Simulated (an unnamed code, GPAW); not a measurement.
# Dielectric function and optical constants of CsS3Br (model structure), part 2 of 2

Wanted: where CsS3Br (model structure) starts to absorb, how strongly, and its refractive index. The structure is a model built here, which may or may not match a known phase. It was built so: All Cl replaced by Br and O replaced by S in the R3m structure of CsClO3. The cell is first relaxed with the unnamed code.

GPAW 26.7.0; DFT, PBE, plane-wave PAW (GPAW data sets), scalar-relativistic, RPA, optical limit.

So far: Set-up; Relaxation.

## (3) Ground state

First the ground state: is it a metal or has it a gap?

This step: DFT, PBE, plane-wave PAW (GPAW data sets), scalar-relativistic, ground state (GPAW 26.7.0).

Input file gs.py:

```python
from ase import Atoms
from ase.dft.bandgap import bandgap
from gpaw import GPAW, PW, FermiDirac

atoms = Atoms(['Cs', 'Br', 'S', 'S', 'S'],
              cell=[[3.804425605409, 2.196486147395, 3.692727883200],
                    [-3.804425605409, 2.196486147395, 3.692727883200],
                    [0.000000000000, -4.392972294790, 3.692727883200]],
              scaled_positions=[[0.052190682800, 0.052190682800, 0.052190682800],
                                [0.372821596600, 0.372821596600, 0.372821596600],
                                [0.930999708400, 0.651444006100, 0.651444006100],
                                [0.651444006100, 0.651444006100, 0.930999708400],
                                [0.651444006100, 0.930999708400, 0.651444006100]],
              pbc=[True, True, True])
atoms.calc = GPAW(mode=PW(500), xc='PBE', kpts={'size': (4, 4, 4), 'gamma': True},
                  occupations=FermiDirac(0.05), maxiter=150, txt='gs.txt')
print('energy (eV)', atoms.get_potential_energy())
print('Fermi level (eV)', atoms.calc.get_fermi_level())
print('valence electrons', atoms.calc.get_number_of_electrons())
print('gap (eV)', bandgap(atoms.calc, output=None)[0])
print('direct gap (eV)', bandgap(atoms.calc, direct=True, output=None)[0])
atoms.calc.write('gs.gpw')
```

Command:

```sh
OMP_NUM_THREADS=1 python gs.py
```

Numbers of over 12 decimals in the logs are rounded to 6 here.

Log:

```text
__  _  _
 | _ |_)|_||  |
 |__||  | ||/\| - 26.7.0

Versions:
  Python: 3.12.14
  ASE:    3.29.0
  Numpy:  2.5.5
  Scipy:  1.18.1
  Libxc:  7.0.0

Input parameters:
  mode=PW(ecut=500.0),
  kpts=MonkhorstPack(size=(4, 4, 4), gamma=True),
  maxiter=150,
  occupations=Occupations(name='fermi-dirac', width=0.05, fixmagmom=False),
  xc=XC(name='PBE')

Diagonalizing LCAO Hamiltonian
Converting LCAO to pw mode

         S    S
          S

           Br

           Cs

Atoms  # Å, Bohr magnetons
|   | symbol |         x |         y |        z |    initial magnetic moments |
| 0 |     Cs |  0.000000 |  0.000000 | 0.578178 | ( 0.0000,  0.0000,  0.0000) |
| 1 |     Br |  0.000000 | -0.000000 | 4.130186 | ( 0.0000,  0.0000,  0.0000) |
| 2 |      S |  1.063549 |  0.614040 | 8.249139 | ( 0.0000,  0.0000,  0.0000) |
| 3 |      S | -0.000000 | -1.228080 | 8.249139 | ( 0.0000,  0.0000,  0.0000) |
| 4 |      S | -1.063549 |  0.614040 | 8.249139 | ( 0.0000,  0.0000,  0.0000) |

Unit cell  # Å
| periodic |         x |         y |        z |  lengths |    angles |
|      yes |  3.804426 |  2.196486 | 3.692728 | 5.738854 | 83.046556 |
|      yes | -3.804426 |  2.196486 | 3.692728 | 5.738854 | 83.046556 |
|      yes |  0.000000 | -4.392972 | 3.692728 | 5.738854 | 83.046556 |

Number of symmetries: 6
Symmetry operations  # r_c * U_cc + t_c -> r_c
|   | kind |            matrix            |
| 0 |  E   |  1, 0, 0,  0, 1, 0,  0, 0, 1 |
| 1 |  σ   |  1, 0, 0,  0, 0, 1,  0, 1, 0 |
| 2 |  σ   |  0, 1, 0,  1, 0, 0,  0, 0, 1 |
| 3 |  C3  |  0, 1, 0,  0, 0, 1,  1, 0, 0 |
| 4 |  C3  |  0, 0, 1,  1, 0, 0,  0, 1, 0 |
| 5 |  σ   |  0, 0, 1,  0, 1, 0,  1, 0, 0 |

BZ-sampling:
  Number of BZ points: 64
  Number of IBZ points: 13

  Monkhorst-Pack size: [4, 4, 4]
  Monkhorst-Pack shift: [0.125, 0.125, 0.125]

K-points  # in reciprocal-cell coordinates
|     |                                coordinates |     weight |
|   0 | (  0.00000000,   0.00000000,   0.00000000) | 0.01562500 |
|   1 | (  0.25000000,   0.00000000,  -0.25000000) | 0.09375000 |
|   2 | (  0.25000000,   0.00000000,   0.00000000) | 0.09375000 |
|   3 | (  0.25000000,   0.25000000,  -0.25000000) | 0.09375000 |
|   4 | (  0.25000000,   0.25000000,   0.00000000) | 0.09375000 |
|   5 | (  0.25000000,   0.25000000,   0.25000000) | 0.03125000 |
|   6 | (  0.50000000,   0.00000000,   0.00000000) | 0.04687500 |
|   7 | (  0.50000000,   0.25000000,  -0.25000000) | 0.09375000 |
|   8 | (  0.50000000,   0.25000000,   0.00000000) | 0.18750000 |
|   9 | (  0.50000000,   0.25000000,   0.25000000) | 0.09375000 |
| ... |                                            |            |
|  12 | (  0.50000000,   0.50000000,   0.50000000) | 0.01562500 |

Plane wave coefficients: 4723
Cutoff: 500.0 eV

Spin-components: 1 (collinear spins)
Bands:           21
Projectors:      25
Spin-degeneracy: 2
Datatype:        complex128

Parallelization:
  kpt:    1
  domain: 1
  band:   1

Density:
  Valence electrons: 34.0
  Components: 1
  Grid points: [30 30 30]
  Charge: 0.0  # |e|

Potential:
  Grid points: [30 30 30]

species:
  Cs:
    name:    Caesium
    id:
    Z:       55.0
    valence: 9
    core:    46
    charge:  0.0  # [|e|]
    compensation charges:
      type: gauss
      rc: 0.33  # [Å]
      lmax: 2
    cutoffs:
      filter: 2.06  # [Å]
      core: 2.51  # [Å]
    projectors
    | kind |    occ | energy [eV] | rcut [Å] |
    |   5s |  2.000 |     -26.706 |    1.164 |
    |   6s |  1.000 |      -2.085 |    1.164 |
    |   5p |  6.000 |     -13.523 |    1.058 |
    |    p |        |      13.688 |    1.058 |
    |    d |        |       0.000 |    1.058 |

    Using partial waves for Cs as LCAO basis

  Br:
    name:    Bromine
    id:
    Z:       35.0
    valence: 7
    core:    28
    charge:  0.0  # [|e|]
    compensation charges:
      type: gauss
      rc: 0.35  # [Å]
      lmax: 2
    cutoffs:
      filter: 1.98  # [Å]
      core: 2.38  # [Å]
    projectors
    | kind |    occ | energy [eV] | rcut [Å] |
    |   4s |  2.000 |     -20.121 |    1.111 |
    |   4p |  5.000 |      -7.861 |    1.111 |
    |    s |        |       7.091 |    1.111 |
    |    p |        |      19.351 |    1.111 |
    |    d |        |       0.000 |    1.111 |

    Using partial waves for Br as LCAO basis

  S:
    name:    Sulfur
    id:
    Z:       16.0
    valence: 6
    core:    10
    charge:  0.0  # [|e|]
    compensation charges:
      type: gauss
      rc: 0.24  # [Å]
      lmax: 2
    cutoffs:
      filter: 1.77  # [Å]
      core: 1.66  # [Å]
    projectors
    | kind |    occ | energy [eV] | rcut [Å] |
    |   3s |  2.000 |     -17.254 |    0.974 |
    |   3p |  4.000 |      -7.008 |    0.979 |
    |    s |        |       9.957 |    0.974 |
    |    p |        |      20.203 |    0.979 |
    |    d |        |       0.000 |    0.900 |

    Using partial waves for S as LCAO basis

Reference energy: -315275.183908  # eV

eigensolver:
  PPCG
  Converge bands: occupied
  niter=2

density mixing:
  MSR1-Mixer
  Pratt-step length: 0.05
  Maximum mixing coefficient: 0.75
  Old densities: 10
  SVD Regularization: 0.005
  Good broyden scale: 1.0
  Trust region scale: 1.0
  Backstep threshold: 4.0
  History deletion threshold: 6.0
  Fourier metric: weight=20.0, sigma=0.015

occupation numbers:
  Fermi-Dirac:
    width: 0.0500  # eV

poisson solver:
  ecut: 4000.0  # eV

xc functional:
  name: PBE with 2 nearest neighbor stencil

convergence criteria:
- Maximum [total energy] change in last 3 cyles: 0.0005 eV / valence electron
- Maximum integral of absolute [dens]ity change: 0.0001 electrons / valence electron
- Maximum integral of absolute [eigenst]ate change: 4e-08 eV^2 / valence electron
maximum number of iterations: 150

SCF iterations
|iter     |      energy | eigst |  dens |
|iter:   1||  -17.125794 | -0.09 |       |
|iter:   2||  -17.038191 | -1.75 | -1.08 |
|iter:   3||  -16.447944 | -1.69 | -1.11 |
|iter:   4||  -16.435179 | -2.63 | -1.66 |
|iter:   5||  -16.434958c| -3.80 | -2.11 |
|iter:   6||  -16.435133c| -4.67 | -2.58 |
|iter:   7||  -16.435122c| -5.59 | -3.22 |
|iter:   8||  -16.435125c| -6.61 | -3.71 |
|iter:   9||  -16.435125c| -7.68c| -4.21c|

Converged in 9 steps
Energy contributions relative to reference atoms: (reference = -315275.183908)

Energy contributions:
  Kinetic:          15.706268
  Coulomb:         -15.439406
  Zero:              0.229564
  External:          0.000000
  Xc:              -16.931552
  Entropy:          -0.000000
  Spinorbit:         0.000000
  ----------------------------
  Free energy:     -16.435125
  Extrapolated:    -16.435125

dipole moment: (-0.000000, 0.000000, -21.437468)  # |e|*Ang

Fermi level: 2.260
Eigenvalues  # (at kpt = [0.000, 0.000, 0.000])
| band index |      eig [eV] | occ [0-2] |
|          0 |       -19.238 |     2.000 |
|        ... |               |           |
|          9 |        -2.494 |     2.000 |
|         10 |        -2.494 |     2.000 |
|         11 |        -2.203 |     2.000 |
|         12 |         0.686 |     2.000 |
|         13 |         0.686 |     2.000 |
|         14 |         0.801 |     2.000 |
|         15 |         1.022 |     2.000 |
|         16 |         1.022 |     2.000 |
|         17 |         3.077 |     0.000 |
|         18 |         4.476 |     0.000 |
|         19 |         4.476 |     0.000 |
|         20 |         5.854 |     0.000 |

Gap: 1.570 eV
Transition (v -> c):
  (s=0, k=12, n=16, [0.50, 0.50, 0.50]) -> (s=0, k=6, n=17, [0.50, 0.00, 0.00])
Direct/indirect transitions are different
Direct gap: 1.596 eV
Transition at: (s=0, k=6, n=16, [0.50, 0.00, 0.00])

--- standard output ---
energy (eV) -16.435125
Fermi level (eV) 2.259886
valence electrons 34.0
gap (eV) 1.570100
direct gap (eV) 1.595983
```

Read-outs, printed or worked out from the files:

- energy: -16.44 eV
- Fermi energy: 2.260 eV
- gap on the k-mesh: 1.570 eV
- direct gap on the mesh: 1.596 eV
- electrons: 34

There is a gap, 1.57 eV on this mesh (points off the mesh can give less), so no carriers' term is needed.

## (4) Bands for the response

At the fixed density, many empty bands are solved on the mesh of the response, since the spectrum sums over them.

This step: DFT, PBE, plane-wave PAW (GPAW data sets), scalar-relativistic, bands at fixed density (GPAW 26.7.0).

Input file nscf.py:

```python
from ase.dft.bandgap import bandgap
from gpaw import GPAW, FermiDirac

calc = GPAW('gs.gpw').fixed_density(kpts={'size': (6, 6, 6), 'gamma': True}, nbands=82, convergence={'bands': 76},
                                    occupations=FermiDirac(0.001), txt='nscf.txt')
print('gap (eV)', bandgap(calc, output=None)[0])
print('direct gap (eV)', bandgap(calc, direct=True, output=None)[0])
print('top band over the Fermi level (eV)', min(calc.get_eigenvalues(kpt=k)[75] for k in range(len(calc.get_ibz_k_points()))) - calc.get_fermi_level())
calc.write('full.gpw', mode='all')
```

Command:

```sh
OMP_NUM_THREADS=1 python nscf.py
```

Log:

```text
Diagonalizing LCAO Hamiltonian
Converting LCAO to pw mode
convergence criteria:
- Maximum integral of absolute [eigenst]ate change: 4e-08 eV^2 / valence electron
maximum number of iterations: 150

SCF iterations
|iter     |      energy | eigst |  dens |
|iter:   1||             | +3.72 |       |
|iter:   2||             | +2.48 |       |
|iter:   3||             | +1.53 |       |
|iter:   4||             | +0.60 |       |
|iter:   5||             | -0.14 |       |
|iter:   6||             | -0.76 |       |
|iter:   7||             | -1.37 |       |
|iter:   8||             | -1.85 |       |
|iter:   9||             | -2.37 |       |
|iter:  10||             | -2.85 |       |
|iter:  11||             | -3.38 |       |
|iter:  12||             | -3.87 |       |
|iter:  13||             | -4.38 |       |
|iter:  14||             | -4.87 |       |
|iter:  15||             | -5.37 |       |
|iter:  16||             | -5.84 |       |
|iter:  17||             | -6.32 |       |
|iter:  18||             | -6.70 |       |
|iter:  19||             | -7.06 |       |
|iter:  20||             | -7.43c|       |
SCF steps: 20
  __  _  _
 | _ |_)|_||  |
 |__||  | ||/\| - 26.7.0

Versions:
  Python: 3.12.14
  ASE:    3.29.0
  Numpy:  2.5.5
  Scipy:  1.18.1
  Libxc:  7.0.0

Input parameters:
  mode=PW(ecut=500.0),
  convergence={'bands': 76},
  gpts=array([30, 30, 30]),
  kpts=MonkhorstPack(size=(6, 6, 6), gamma=True),
  maxiter=150,
  nbands=82,
  occupations=Occupations(name='fermi-dirac', width=0.001, fixmagmom=False),
  parallel={},
  xc=XC(name='PBE')

--- standard output ---
gap (eV) 1.570100
direct gap (eV) 1.595983
top band over the Fermi level (eV) 22.964440
```

## (5) Dielectric function, RPA

Local fields let the induced charge screen the field inside the cell, which as a rule lowers ε, most along directions where the density is uneven.

This step: DFT, PBE, plane-wave PAW (GPAW data sets), scalar-relativistic, RPA, optical limit (GPAW 26.7.0).

Input file df.py:

```python
from gpaw.response.df import DielectricFunction

df = DielectricFunction('full.gpw', frequencies={'type': 'nonlinear', 'domega0': 0.03, 'omega2': 8},
                        ecut=60,
                        eta=0.2,
                        nbands=76,
                        txt='df.txt')
for direction in ['x', 'z']:
    df.get_dielectric_function(xc='RPA', direction=direction, filename=f'df_{direction}.csv')
```

Command:

```sh
OMP_NUM_THREADS=1 python df.py
```

Log:

```text
Using integrator: PointIntegrator
NonLinearFrequencyDescriptor(from 0.000 to 45.517 eV, 453 points)
Nonperiodic BCs:  [False False False]
Using integrator: PointIntegrator
NonLinearFrequencyDescriptor(from 0.000 to 45.517 eV, 453 points)
Nonperiodic BCs:  [False False False]

Calculating chi0 body with:
    Ground state adapter containing:
    Number of spins: 1
    Number of kpoints: 216
    Number of irreducible kpoints: 32
    Number of completely occupied states: 17
    Number of partially occupied states: 17

    Linear response parametrization:
    q_c: [0.0, 0.0, 0.0]
    Number of frequency points: 453
    Planewave cutoff: 60.0
    Number of bands: 76
    Number of planewaves: 197
    Broadening (eta): 0.2

Integrating chi0 body.

Symmetries of q_c:
    Direct symmetries (Uq -> q): 6
    Indirect symmetries (TUq -> q): 6
In total 12 allowed symmetries.

32 groups of equivalent kpoints. 85.185185% reduction.

Integral kind: spectral function

Calculating chi0 optical extensions with:
    Ground state adapter containing:
    Number of spins: 1
    Number of kpoints: 216
    Number of irreducible kpoints: 32
    Number of completely occupied states: 17
    Number of partially occupied states: 17

    Linear response parametrization:
    Number of frequency points: 453
    Planewave cutoff: 60.0
    Number of bands: 76
    Number of planewaves: 197
    Broadening (eta): 0.2
Integrating chi0 head and wings.

Symmetries of q_c:
    Direct symmetries (Uq -> q): 6
    Indirect symmetries (TUq -> q): 6
In total 12 allowed symmetries.

32 groups of equivalent kpoints. 85.185185% reduction.

Integral kind: spectral function wings
```

This step gave:

* electronic dielectric constant ε∞, mean over x, y and z (by symmetry where fewer were run): 3.614
* main peak of Im epsilon, first axis: 3.680 eV

Values under the direct gap are tails of Lorentzian lines. The Im ε by photon energy; read off at these points:

| photon energy (eV) | E ∥ x | E ∥ z |
| --- | --- | --- |
| 0.0 | 0 | 0 |
| 1.0 | 0.118 | 0.0149 |
| 2.0 | 1.04 | 0.0864 |
| 3.0 | 2.88 | 0.196 |
| 3.7 | 5.92 | 0.406 |
| 4.0 | 3.84 | 0.265 |
| 5.0 | 0.453 | 0.305 |
| 6.0 | 1.43 | 1.38 |
| 6.5 | 1.92 | 3.04 |
| 6.6 | 1.89 | 3.15 |
| 7.0 | 1.61 | 2.51 |
| 8.0 | 1.38 | 1.34 |
| 9.0 | 2.42 | 1.41 |
| 9.6 | 2.55 | 1.34 |
| 10.0 | 2.23 | 1.23 |
| 11.0 | 1.66 | 1.51 |
| 12.0 | 1.56 | 1.08 |
| 13.0 | 1.64 | 1.10 |
| 14.0 | 1.44 | 1.25 |
| 15.0 | 1.20 | 1.49 |
| 16.0 | 1.04 | 1.47 |
| 17.0 | 1.01 | 1.29 |
| 18.0 | 0.754 | 0.985 |
| 19.0 | 0.595 | 0.877 |
| 20.0 | 0.483 | 0.632 |
| 21.0 | 0.439 | 0.565 |

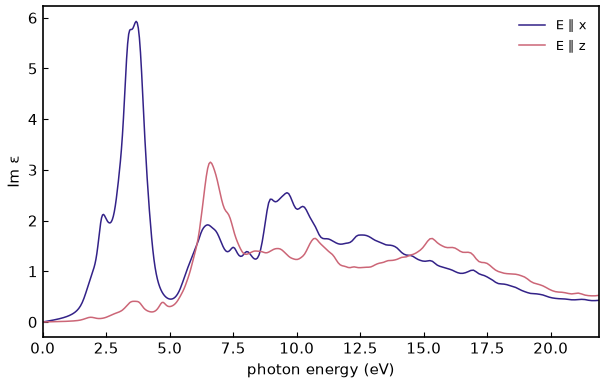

Im ε, plotted against photon energy.

Table of Re ε by photon energy:

| photon energy (eV) | E ∥ x | E ∥ z |
| --- | --- | --- |
| 0 | 4.17 | 2.49 |
| 1 | 4.42 | 2.53 |
| 2 | 5.28 | 2.58 |
| 3 | 5.57 | 2.76 |
| 4 | -0.754 | 2.63 |
| 5 | 1.60 | 3.08 |
| 6 | 2.64 | 3.93 |
| 7 | 1.71 | 1.62 |
| 8 | 2.04 | 1.56 |
| 9 | 2.22 | 1.65 |
| 10 | 1.20 | 1.56 |
| 11 | 0.831 | 1.21 |
| 12 | 0.986 | 1.19 |
| 13 | 0.683 | 1.36 |
| 14 | 0.469 | 1.33 |
| 15 | 0.462 | 1.28 |
| 16 | 0.396 | 0.791 |
| 17 | 0.366 | 0.465 |
| 18 | 0.320 | 0.434 |
| 19 | 0.333 | 0.373 |
| 20 | 0.411 | 0.405 |
| 21 | 0.512 | 0.533 |

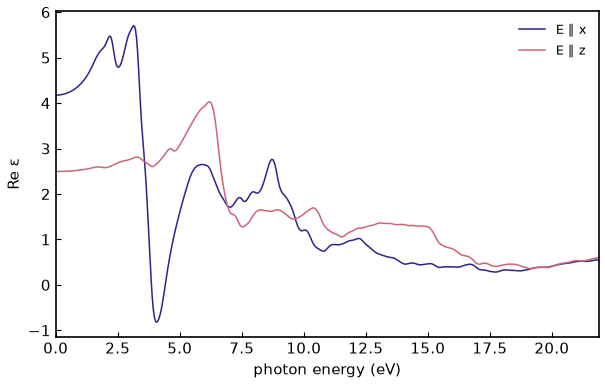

Re ε against photon energy.

The Im ε, E ∥ x has structure finer than the step of the table below, so its rows give means over 1 eV, whole bins alone (the curve runs from 0 to 21.9 eV). Peaks (eV: height): without local fields 3.4: 7.48, 5.6: 6.83, 7.8: 4.75, 14.3: 2.48; with local fields 3.7: 5.93, 9.6: 2.55.

Values under the direct gap are tails of Lorentzian lines. Im ε, E ∥ x against photon energy; means over each step:

| photon energy (eV) | without local fields | with local fields |
| --- | --- | --- |
| 1 | 0.172 | 0.138 |
| 2 | 1.43 | 1.19 |
| 3 | 4.37 | 3.38 |
| 4 | 4.19 | 3.74 |
| 5 | 2.13 | 0.567 |
| 6 | 4.34 | 1.42 |
| 7 | 3.39 | 1.63 |
| 8 | 3.94 | 1.33 |
| 9 | 2.95 | 2.17 |
| 10 | 2.30 | 2.33 |
| 11 | 1.58 | 1.74 |
| 12 | 1.36 | 1.59 |
| 13 | 1.93 | 1.64 |
| 14 | 2.35 | 1.42 |
| 15 | 1.33 | 1.22 |
| 16 | 0.857 | 1.04 |
| 17 | 0.585 | 0.967 |
| 18 | 0.427 | 0.774 |
| 19 | 0.354 | 0.607 |
| 20 | 0.283 | 0.493 |
| 21 | 0.236 | 0.442 |

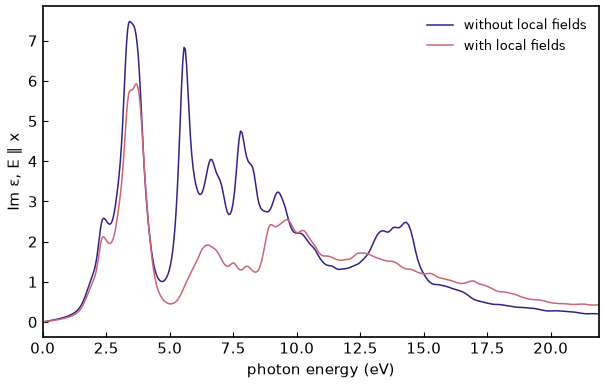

Im ε, E ∥ x, plotted against photon energy.

The reflectivity at normal incidence has structure finer than the step of the table below, so its rows give means over 2 eV, whole bins alone (the curve runs from 0 to 21.9 eV). Peaks (eV: height): E ∥ x 4.0: 32.4, 9.7: 14.1; E ∥ z 6.5: 16.4, 10.7: 8.46, 17.0: 10.7.

The reflectivity at normal incidence by photon energy; means over each step:

| photon energy (eV) | E ∥ x (%) | E ∥ z (%) |
| --- | --- | --- |
| 2 | 15.7 | 5.60 |
| 4 | 20.4 | 6.49 |
| 6 | 7.62 | 12.4 |
| 8 | 7.97 | 8.16 |
| 10 | 12.9 | 6.88 |
| 12 | 9.84 | 5.56 |
| 14 | 10.9 | 5.96 |
| 16 | 9.69 | 9.43 |
| 18 | 9.60 | 9.19 |
| 20 | 6.04 | 6.86 |

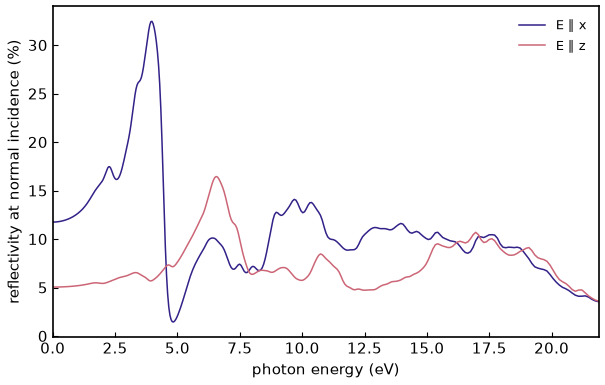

Reflectivity at normal incidence, plotted against photon energy.

The loss function −Im 1/ε at q → 0 has structure finer than the step of the table below, so its rows give means over 2 eV, whole bins alone (the curve runs from 0 to 21.9 eV). Peaks (eV: height): E ∥ x 4.5: 1.01, 19.0: 1.28; E ∥ z 19.9: 1.13.

Values under the direct gap are tails of Lorentzian lines. Loss function −Im 1/ε at q → 0 against energy loss; means over each step:

| energy loss (eV) | E ∥ x | E ∥ z |
| --- | --- | --- |
| 2 | 0.0401 | 0.0113 |
| 4 | 0.330 | 0.0386 |
| 6 | 0.178 | 0.105 |
| 8 | 0.225 | 0.320 |
| 10 | 0.348 | 0.326 |
| 12 | 0.470 | 0.413 |
| 14 | 0.626 | 0.376 |
| 16 | 0.818 | 0.530 |
| 18 | 1.11 | 0.825 |
| 20 | 1.16 | 1.04 |

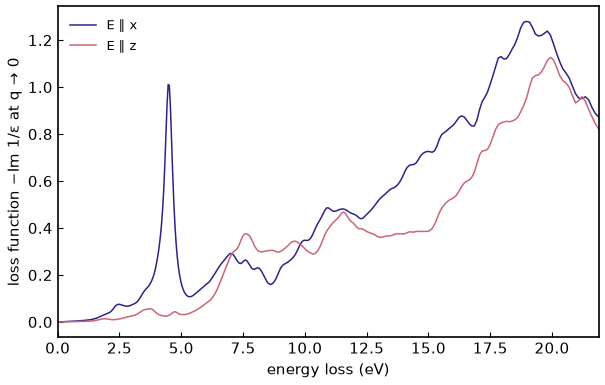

Loss function −Im 1/ε at q → 0, plotted against energy loss.

From ε follow the optical constants at some laser and lamp lines:

| wavelength (nm) | n x | k x | R (%) x | 1/α x | n z | k z | R (%) z | 1/α z |
| --- | --- | --- | --- | --- | --- | --- | --- | --- |
| 1550 | 2.08 | 0.020 | 12.3 | 6.2 µm | 1.59 | 0.003 | 5.1 | 36 µm |
| 1064 | 2.13 | 0.037 | 13.0 | 2.3 µm | 1.59 | 0.006 | 5.2 | 14 µm |
| 450 | 2.30 | 0.444 | 17.1 | 81 nm | 1.65 | 0.045 | 6.1 | 795 nm |
| 405 | 2.46 | 0.647 | 20.6 | 50 nm | 1.67 | 0.063 | 6.3 | 511 nm |
| 308 | 1.20 | 1.496 | 32.2 | 16 nm | 1.63 | 0.078 | 5.8 | 316 nm |
| 248 | 1.27 | 0.178 | 2.1 | 111 nm | 1.76 | 0.087 | 7.6 | 227 nm |
| 193 | 1.62 | 0.588 | 10.1 | 26 nm | 2.03 | 0.693 | 15.9 | 22 nm |

Below the direct gap, k and the depth come from the tails of the Lorentzian lines, not from transitions.

Rows near the edge hang on the gap, which this functional as a rule makes too small, and phonon-assisted absorption is left out.

At 1064 nm the birefringence n(z) − n(x) is -0.533: the crystal is uniaxial negative at this level.

## (6) What came out

- electronic dielectric constant ε∞, mean over x, y and z (by symmetry where fewer were run) (RPA): 3.61
- main peak of Im epsilon, first axis: 3.68 eV

What this shows: At this level (PBE, RPA) CsS3Br has a mean ε∞ = 3.61 and n = 2.08 at 1550 nm (E ∥ x), and Im ε peaks at 3.7 eV (E ∥ x). The cell grew by 2.8 % in volume. On the mesh the gap is 1.57 eV and the least direct gap 1.60 eV. Local fields change the static value along x from 5.42 to 4.17 (-23 %). Distinct maxima of Im ε, read by a parabola through the highest points, lie at 3.68 eV (5.9), 6.50 eV (1.9) and 9.62 eV (2.5) for E ∥ x. The static values by axis are 4.17 (x), 2.49 (z). At 1064 nm the birefringence n(z) − n(x) is -0.533: the crystal is uniaxial negative at this level. Excitons and phonon-assisted transitions are missing; PBE gaps are as a rule too small, which pulls the onset down and ε∞ up. Spin-orbit coupling is left out although heavy atoms are present. The sum runs over mesh points, so small or evenly spaced maxima can still be ripples of the mesh.

[Machine, clock and banner lines and Python warnings are left out of the logs.]

[Logs are printed without paths, hosts, clocks, repeated set-up lines and the standing remarks that a program may print on its own settings, such as how far it seeks lower states.]

[Hosts, paths, dates, database ids (printed as entryN), source tags and the programs' standing remarks are cut or masked in the printed files.]
